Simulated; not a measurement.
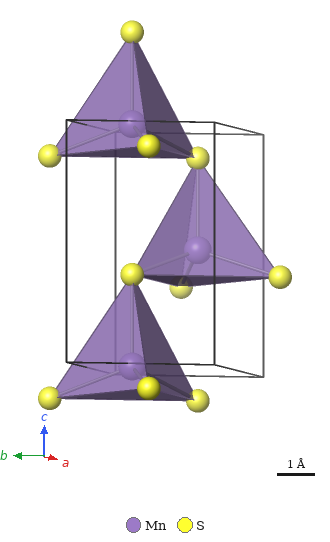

**Figure 1.** The input geometry (polyhedral view of the cell of the calculation, seen at an oblique angle; polyhedra are completed across the faces of the cell).

Run report: MnS, single-point calculation

MnS (P6₃mc, 4 atoms in the cell), computed with DFT PBE+U, scalar-relativistic, plane waves, PAW, Ueff = 3.9 eV on Mn d, spin-polarised.

The structure derives from an entry of the Crystallography Open Database. Figures and captions count atoms from 1; the log counts them from 0 in places.

### Input
```yaml
crystal:
  lattice:
    - [4.0783888017, 0.0, 0.0]
    - [-2.0391944009, 3.5319883088, 0.0]
    - [0.0, 0.0, 6.5794677615]
  atoms:
    - { symbol: Mn, position: [0.3333333333, 0.6666666667, 0.0031042572], spin: 5.0 }
    - { symbol: Mn, position: [0.6666666667, 0.3333333333, 0.5031042572], spin: -5.0 }
    - { symbol: S, position: [0.3333333333, 0.6666666667, 0.3818957428] }
    - { symbol: S, position: [0.6666666667, 0.3333333333, 0.8818957428] }
basis:
  ecutwfc: 420
  ecutrho_ratio: 4
kpoints:
  mp_grid: { grid: [4, 4, 2] }
hamiltonian:
  xc: pbe
  hubbard: { sites: [{ species: Mn, l: d, u_eff: 3.9 }] }
scf:
  occupations: { method: gaussian, width: 0.05 }
output:
  forces: true
  stress: true
  eigenvalues: true
  populations: true
  hubbard: { sites: [{ species: Mn, l: d }] }
magnetization:
  spin_polarized: true
```

Machine: 4 threads of Arm Neoverse V1, 24 GiB of memory available, shared host.

Launched with:
```bash
dft run input.yaml --threads 4 --pin off --max-ram 10240MiB --backend cpu --events-out ev --progress --plain --runs-dir out
```

### The program's output
```
Mn: projections on atomic orbitals take those of the free atom [Ne] 3s2 3p6 3d5 4s2, of charge +0.00 (hamiltonian.pseudopotentials.projection_atoms); the dataset's partial waves leave at most 9.0e-7 of an orbital's norm unspanned inside its sphere
S: projections on atomic orbitals take those of the free atom [Ne] 3s2 3p4, of charge +0.00 (hamiltonian.pseudopotentials.projection_atoms); the dataset's partial waves leave at most 1.6e-7 of an orbital's norm unspanned inside its sphere
Engine: dft, aarch64-unknown-linux-gnu
Pseudopotentials: kind: paw
Pseudopotential: Mn, paw, valence charge 15, recommended cutoff 420 eV (normal), Mn.paw
Pseudopotential: S, paw, valence charge 6, recommended cutoff 420 eV (normal), S.paw
Functional definition: PBE
  parameter kappa = 0.804
  parameter beta = 0.06672455060314922
  exchange = pbe_x(kappa = kappa, mu = beta*pi^2/3)
  correlation = pbe_c(beta = beta)
Crystal: 4 atoms, lattice volume = 94.776 Å³
Basis set: ecut = 420 eV, 1809 PW (Γ), exchange–correlation on 60×60×90 points (8 copies of the dense FFT grid, shifted against one another)
Bands: 32, of which v1, the nominal top of the filled ones, is band 21 counted from 1 (20 counted from 0)
Symmetry: 6 space group operations
Space group: P3m1 (ITA 156), of the structure as read, at distance tolerance 4.6e-5 Å
Magnetic group: BNS 186.206 (UNI 1436), of the structure as read, at distance tolerance 4.6e-5 Å
k-points: 8 of 32 (time reversal used)
Non-local potential: Mn, projectors of the file, l = 0: 3, l = 1: 2, l = 2: 3, l = 3: 1
Non-local potential: S, projectors of the file, l = 0: 2, l = 1: 2, l = 2: 2
PAW form: soft (Blöchl's): semilocal exchange-correlation on the pseudo side does not see the compensation charge
PAW one-centre angular grid: Mn, 590 points (default); XC on 64 Gauss nodes
PAW one-centre angular grid: S, 110 points (default); XC on 64 Gauss nodes
Initial density: superposition of atomic densities (chi_scale 0.1, normalization cell, long waves kept (reshape's long-wave potential 0.00 eV rms))
Starting moments: Σ|m| = 10 μB on 2 of 4 sites
Starting magnetic order: altermagnet, g-wave, bulk spin-momentum locking; spin-degenerate planes through Γ normal to [0 0 1], [1 -1 0], [1 2 0], [2 1 0] of the run's lattice
Initial wavefunctions: pseudopotential atomic-orbital guess
Functional: x = pbe(κ = 0.804, μ = 0.2195149727645171), c = pbe(β = 0.06672455060314922)
SCF iter   1: F=—  HF=-9602.589851 eV  |F-HF|=—  |Δ(HF+E_count)|=         —  Δρ=3.74e-2 (↑3.74e-2 ↓3.74e-2)  dr2=4.05e0  dr2_m=1.25e-1  M=0.000 μB ∫|m|=9.636 μB  β_m=1.00  ethr=3.10e-3  ⟨swp⟩=5.4  Hψ=2037  notcnv=0
preconditioner: auto → Resta (q_TF=auto, 2.382 Å⁻¹)  ε∞=4.9  [insulator: Δε(μ)=2.248 eV  Ē_g=9.793 eV  σ=0.050 eV  W_gap=1.00  n_scr=22 (ndim 8)  ℏωp=19.4 eV  f_vac=0.013  D(μ)=0.00/eV (n_scr^D=0)  ε∞_Penn≈4.9]
spin=Collinear: Resta preconditioning applied to the charge; magnetization (m = ρ↑ − ρ↓) channel mixes plain (no charge-response kernel on spin).
SCF iter   2: F=—  HF=-9602.657633 eV  |F-HF|=—  |Δ(HF+E_count)|=   6.78e-2  Δρ=1.59e-2 (↑1.59e-2 ↓1.59e-2)  dr2=9.57e-1  dr2_m=1.88e-2  M=0.000 μB ∫|m|=9.710 μB  β_m=1.00  ethr=3.10e-3  ⟨swp⟩=3.0  Hψ=1020  notcnv=0  defer=68
SCF iter   3: F=—  HF=-9602.511521 eV  |F-HF|=—  |Δ(HF+E_count)|=   1.46e-1  Δρ=6.92e-3 (↑6.92e-3 ↓6.92e-3)  dr2=1.94e-1  dr2_m=5.98e-3  M=0.000 μB ∫|m|=9.764 μB  β_m=1.00  ethr=2.28e-3  ⟨swp⟩=2.2  Hψ=924  notcnv=0  defer=64
SCF iter   4: F=—  HF=-9602.517387 eV  |F-HF|=—  |Δ(HF+E_count)|=   5.87e-3  Δρ=2.53e-3 (↑2.53e-3 ↓2.53e-3)  dr2=1.48e-2  dr2_m=1.09e-3  M=0.000 μB ∫|m|=9.798 μB  β_m=1.00  ethr=4.61e-4  ⟨swp⟩=2.1  Hψ=746  notcnv=0  defer=64
SCF iter   5: F=—  HF=-9602.532052 eV  |F-HF|=—  |Δ(HF+E_count)|=   1.47e-2  Δρ=1.35e-3 (↑1.35e-3 ↓1.35e-3)  dr2=5.01e-3  dr2_m=9.19e-5  M=0.000 μB ∫|m|=9.805 μB  β_m=1.00  ethr=3.52e-5  ⟨swp⟩=2.2  Hψ=828  notcnv=0  defer=64
SCF iter   6: F=—  HF=-9602.537354 eV  |F-HF|=—  |Δ(HF+E_count)|=   5.30e-3  Δρ=5.26e-4 (↑5.25e-4 ↓5.26e-4)  dr2=5.53e-4  dr2_m=1.33e-5  M=0.000 μB ∫|m|=9.805 μB  β_m=1.00  ethr=1.19e-5  ⟨swp⟩=2.0  Hψ=747  notcnv=0  defer=64
SCF iter   7: F=—  HF=-9602.538430 eV  |F-HF|=—  |Δ(HF+E_count)|=   1.08e-3  Δρ=3.22e-4 (↑3.22e-4 ↓3.22e-4)  dr2=1.71e-4  dr2_m=3.77e-5  M=0.000 μB ∫|m|=9.804 μB  β_m=0.30  ethr=1.32e-6  ⟨swp⟩=2.0  Hψ=768  notcnv=0  defer=64
Mixer restart at iter 7: flushing history
spin-set hold released at iteration 7 (site moments contracting): the magnetisation degrees of freedom join the quasi-Newton model from the next iteration; the mixer history was flushed
SCF iter   8: F=—  HF=-9602.538676 eV  |F-HF|=—  |Δ(HF+E_count)|=   2.46e-4  Δρ=3.14e-4 (↑3.14e-4 ↓3.14e-4)  dr2=1.19e-4  dr2_m=5.12e-5  M=0.000 μB ∫|m|=9.801 μB  β_m=0.65  ethr=4.07e-7  ⟨swp⟩=2.0  Hψ=744  notcnv=0  defer=64
SCF iter   9: F=—  HF=-9602.539408 eV  |F-HF|=—  |Δ(HF+E_count)|=   7.32e-4  Δρ=2.21e-4 (↑2.21e-4 ↓2.21e-4)  dr2=2.41e-5  dr2_m=3.53e-5  M=0.000 μB ∫|m|=9.796 μB  β_m=0.77  ethr=2.84e-7  ⟨swp⟩=2.0  Hψ=834  notcnv=0  defer=64
SCF iter  10: F=—  HF=-9602.539438 eV  |F-HF|=—  |Δ(HF+E_count)|=   3.00e-5  Δρ=6.79e-5 (↑6.79e-5 ↓6.79e-5)  dr2=1.77e-5  dr2_m=2.61e-7  M=0.000 μB ∫|m|=9.795 μB  β_m=0.74  ethr=5.73e-8  ⟨swp⟩=2.0  Hψ=832  notcnv=0  defer=64
SCF iter  11: F=—  HF=-9602.539444 eV  |F-HF|=—  |Δ(HF+E_count)|=   5.76e-6  Δρ=2.60e-5 (↑2.60e-5 ↓2.60e-5)  dr2=2.43e-6  dr2_m=1.47e-7  M=0.000 μB ∫|m|=9.796 μB  β_m=0.87  ethr=4.22e-8  ⟨swp⟩=2.2  Hψ=717  notcnv=0  defer=64
SCF iter  12: F=—  HF=-9602.539448 eV  |F-HF|=—  |Δ(HF+E_count)|=   4.44e-6  Δρ=7.77e-6 (↑7.77e-6 ↓7.77e-6)  dr2=4.67e-7  dr2_m=3.68e-9  M=0.000 μB ∫|m|=9.796 μB  β_m=0.94  ethr=5.78e-9  ⟨swp⟩=2.0  Hψ=630  notcnv=0  defer=64
SCF iter  13: F=-9602.539449 eV  HF=-9602.539449 eV  |F-HF|=9.48e-9  |Δ(HF+E_count)|=   1.21e-6  Δρ=2.14e-6 (↑2.13e-6 ↓2.14e-6)  dr2=1.63e-8  dr2_m=3.05e-10  M=0.000 μB ∫|m|=9.796 μB  ethr=2.38e-10  ⟨swp⟩=8.1  Hψ=2519  notcnv=0
SCF 1 converged in 13 iterations: F = -9602.539449 eV  dr2 = 1.63e-8
  greatest PAW one-centre occupation: 1.003 electrons in one spin orbital (limit 2), on the Mn atom at site 0 (counted from 0), in its partial waves of l = 1
```

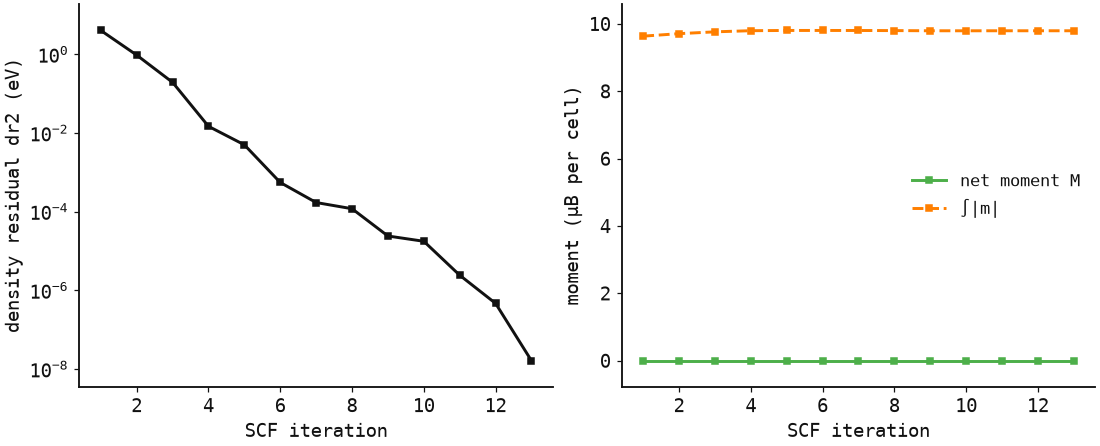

**Figure 2.** Convergence of the self-consistent field: density residual dr2 and magnetic moment against the SCF iteration. The residual falls at every step. The net moment stays at 0.0 μB per cell.

```
SCF converged after 13 iterations
Magnetization: 0.0000 μB (21.0000 up, 21.0000 down)
Absolute magnetization: 9.7958 μB (∫|ρ↑−ρ↓|, with the PAW one-centre terms)
Spin contamination: 4.9830 ħ² per cell (⟨S²⟩ above its minimum at these occupations)
Per-site moments (μB) at R_I (Å): [(4.381503625833559, 1.025492317820522), (-4.381503636279113, 1.025492317820522), (-0.015977474175013145, 1.025492317820522), (0.015977445434251673, 1.025492317820522)]
Free energy (F): -9602.539449 eV
Harris-Foulkes:  -9602.539449 eV  (|F-HF|=9.48e-9)
Internal energy: -9602.539449 eV  (E = F + TS)
E sigma→0 (E₀):  -9602.539449 eV
Fermi energy:    6.709029 eV
--- Per-component energies (eV) ---
  E_band       = -770.820688
  E_kinetic    = 805.624725
  E_local      = -5732.227308  (includes V_loc(G=0)·N_el)
  E_nonlocal   = 561.082638
  E_hartree    = 2347.030644
  E_xc         = -414.376498
  E_vxc        = -456.004170  (∫ρ·V_xc dr)
  E_hubbard    = 1.068311  (on-site DFT+U / exact-exchange correction)
  E_vhub       = -18.293356  (the Hubbard potential's part of the band-sum identity)
  E_paw        = -3813.221116  (= ΣΔE_a)
  E_vpaw       = -625.055077  (= ΣTr[D̂ρ^β])
  E_aug_tail   = -0.000016  (compensation charges beyond the density's cutoff)
  E_ewald      = -3357.520831
  E_smearing   = -0.000000  (= −TS)
  E_closure    = -0.000000  (closes the sum)
  Σ components = -9602.539449   (vs F -9602.539449, Δ=0.00e0)
--- Forces (eV/Å), atoms counted from 1 ---
  atom   1  Mn     0.00000000     0.00000000     0.10247120
  atom   2  Mn     0.00000000     0.00000000     0.10247173
  atom   3  S      0.00000000     0.00000000    -0.10248950
  atom   4  S      0.00000000    -0.00000000    -0.10248956
  max |Σ_I F_I| component: 3.61e-5 eV/Å
--- Stress (GPa, compression-positive) ---
       -0.423542      -0.000000       0.000000
       -0.000000      -0.423542       0.000000
        0.000000       0.000000      -1.383202
  P = ⅓ Tr σ = -0.7434 GPa (-7.434 kbar)
--- Band table (eV; the first three rows and the last of 16) ---
  k-point 0 ↑: bands = ["-75.7980", "-70.8694", "-44.5347", "-44.5347", "-44.5305", "-39.6999", "-39.6954", "-39.6954", "-6.6672", "-6.0898", "0.4882", "0.4882", "0.8768", "1.1853", "1.1853", "1.6247", "3.9218", "3.9218", "5.0424", "5.6206", "5.6206", "7.7966", "9.2039", "9.2039", "9.3481", "10.2532", "10.2885", "10.2885", "12.5240", "12.5240", "13.0591", "13.9307"]
  k-point 1 ↑: bands = ["-75.7981", "-70.8694", "-44.5347", "-44.5347", "-44.5305", "-39.7000", "-39.6954", "-39.6954", "-6.4409", "-6.3381", "0.4874", "0.4874", "0.5293", "1.1767", "1.1767", "2.4503", "3.9639", "3.9639", "4.1821", "5.5994", "5.5994", "9.0226", "9.2622", "9.2622", "9.4464", "10.0638", "10.1252", "10.1252", "12.3871", "12.6914", "12.6914", "12.6914"]
  k-point 2 ↑: bands = ["-75.7980", "-70.8694", "-44.5354", "-44.5349", "-44.5304", "-39.6998", "-39.6966", "-39.6957", "-6.4328", "-5.9856", "0.5169", "0.6538", "0.9159", "1.1445", "1.1949", "2.0819", "3.0313", "3.7903", "3.9204", "4.7901", "5.1189", "8.8512", "9.1754", "9.2486", "9.5887", "9.7695", "10.0354", "11.0489", "11.8337", "12.8590", "13.2530", "13.5832"]
  k-point 7 ↓: bands = ["-75.7980", "-70.8693", "-44.5359", "-44.5353", "-44.5304", "-39.6998", "-39.6973", "-39.6964", "-6.0957", "-5.9487", "0.6294", "0.8020", "0.8888", "0.9939", "1.3363", "2.1811", "2.5008", "3.2538", "3.7844", "4.1532", "4.6604", "8.5537", "8.8834", "9.3193", "9.4226", "9.7592", "11.0516", "11.3689", "11.9171", "12.6623", "13.1047", "13.3876"]
Occupation matrices written to [file]
--- Löwdin populations: 4 sites ---
  site symbol       q [e]    m [muB]
     0     Mn     13.8349     4.7553
     1     Mn     13.8349    -4.7553
     2      S      7.0233    -0.0634
     3      S      7.0233     0.0634
  spilling = 0.006756 (of n_electrons = 42.000000)
--- Occupation matrices: 2 shells (run DFT+U table (all-electron-ortho-atomic); ε = 5.60e-3) ---
  Mn0 d_3D: site group C3v (3m)
  Mn0 d_3D up     Tr n = 4.9739  λ = 0.993 0.994 0.994 0.997 0.997  [5× z2 0.20 (T2 0.60) E(0.80)]
  Mn0 d_3D dn     Tr n = 0.2646  λ = 0.025 0.025 0.069 0.069 0.076  [2× xz 0.34 (E 1.00) E(1.00) | 2× x2-y2 0.34 (T2 1.00) E(1.00) | z2 1.00 (T2 1.00) A1(1.00)]
  Mn1 d_3D: site group C3v (3m)
  Mn1 d_3D up     Tr n = 0.2646  λ = 0.025 0.025 0.069 0.069 0.076  [2× xz 0.34 (E 1.00) E(1.00) | 2× x2-y2 0.34 (T2 1.00) E(1.00) | z2 1.00 (T2 1.00) A1(1.00)]
  Mn1 d_3D dn     Tr n = 4.9739  λ = 0.993 0.994 0.994 0.997 0.997  [5× z2 0.20 (T2 0.60) E(0.80)]
  Tr n, λ and their labels are of the run-group-symmetrised matrices; stabiliser: 12 of 24 elements of G0×{1,Θ} (closed), max defect 2.3e-8 at τ = 1.2e-3
```

### File populations.tsv
```
# site	symbol	l	j	q_up	q_dn
# orbitals = lowdin
# n_electrons = 42.000000
# spilling = 0.006756
# projection_atom_Mn: [Ne] 3s2 3p6 3d5 4s2
# projection_atom_S: [Ne] 3s2 3p4
0	Mn	0_3S	-	0.999796	0.999865
0	Mn	0_4S	-	0.320638	0.256719
0	Mn	1_3P	-	2.999504	2.999028
0	Mn	2_3D	-	4.975133	0.284188
1	Mn	0_3S	-	0.999865	0.999796
1	Mn	0_4S	-	0.256719	0.320638
1	Mn	1_3P	-	2.999028	2.999504
1	Mn	2_3D	-	0.284188	4.975133
2	S	0_3S	-	0.907007	0.917465
2	S	1_3P	-	2.572906	2.625875
3	S	0_3S	-	0.917465	0.907007
3	S	1_3P	-	2.625875	2.572906
```

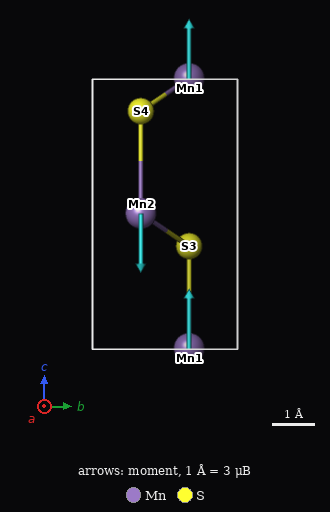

**Figure 3.** Magnetic moments of the sites as teal arrows (ball-and-stick view of the cell of the calculation, along the a axis; atoms are numbered from 1 in the order of the input); small moments hardly show. The run is collinear, so the axis drawn is arbitrary. Site moments: Mn2 (−4.38 μB); Mn1 (4.38 μB). They are counted near the atoms and needn't add up to the moment of the cell.

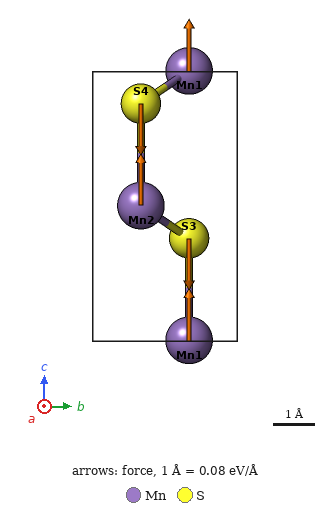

**Figure 4.** Forces on the atoms as orange arrows (ball-and-stick view of the cell of the calculation, along the a axis; atoms are numbered from 1 in the order of the input). The largest act on S3, S4 (0.10 eV/Å); Mn1, Mn2 (0.10 eV/Å). The geometry is not a stationary point of this energy.

### Key numbers

```tsv
quantity	value
outcome	converged
space group (tolerance 0.01 Å)	P6₃mc (186)
electrons treated	42
free energy	−9602.5394 eV
Fermi energy	6.709 eV
gap on the k-point mesh	2.18 eV
net moment of the cell	0.00 μB
integrated absolute moment	9.80 μB
pressure	−0.74 GPa
largest force (length of the vector)	0.102 eV/Å
wall time	2.3 s (CPU time 8 s)
peak memory	0.41 GiB
```
